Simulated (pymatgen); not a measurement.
# LaAlGe: neutron powder diffraction

LaAlGe is tetragonal, space group I4₁md (No. 109). This is a computed pattern, not a measured one: kinematic neutron intensities for neutrons of 2.41 Å from 5° to 115°, with B factors of 1.1 to 1.9 Å², nuclear scattering alone. Lines under 1 % of the strongest are left out.

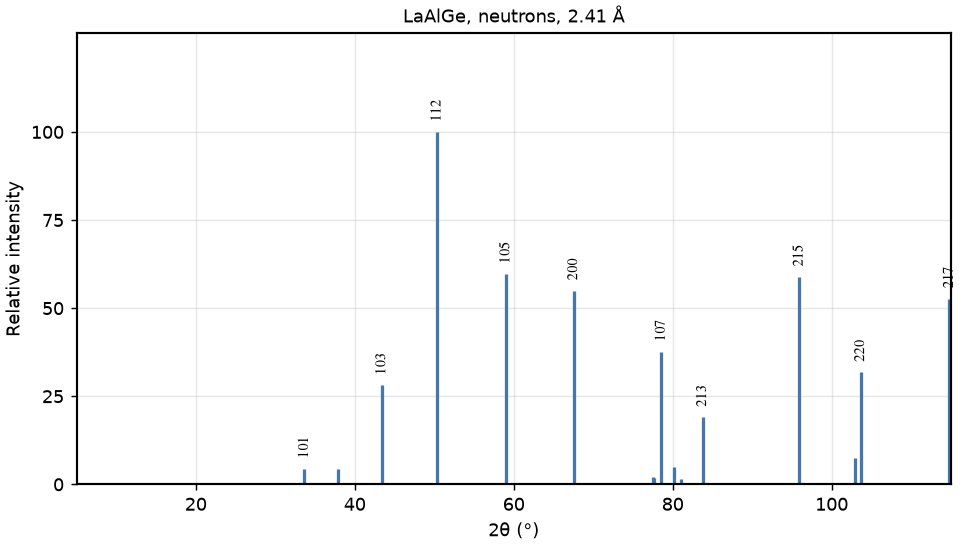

**Where would the line at 67.53° stand with neutrons of 1.54 Å?** The spacing stays at 2.168 Å, so sin θ = 1.54 / (2 × 2.168) = 0.3552 and 2θ = 41.6°.

**What d belongs to the highest line, at 2θ = 50.34°?** d = λ / (2 sin θ) = 2.4100 / (2 × sin 25.170°) = 2.833 Å; the planes are (112).

**(200) stands at 67.53° and (004) at 37.94°. What are a and c of this tetragonal cell?** (200) gives a = d√(h² + k²) = 2.168 × 2.000 = 4.34 Å; (004) gives c = 4d = 4 × 3.707 = 14.83 Å.

Run time: 2.9 s on 1 thread of AMD EPYC 7R43 (Zen 3), shared host (pymatgen, neutron powder pattern, LaAlGe).
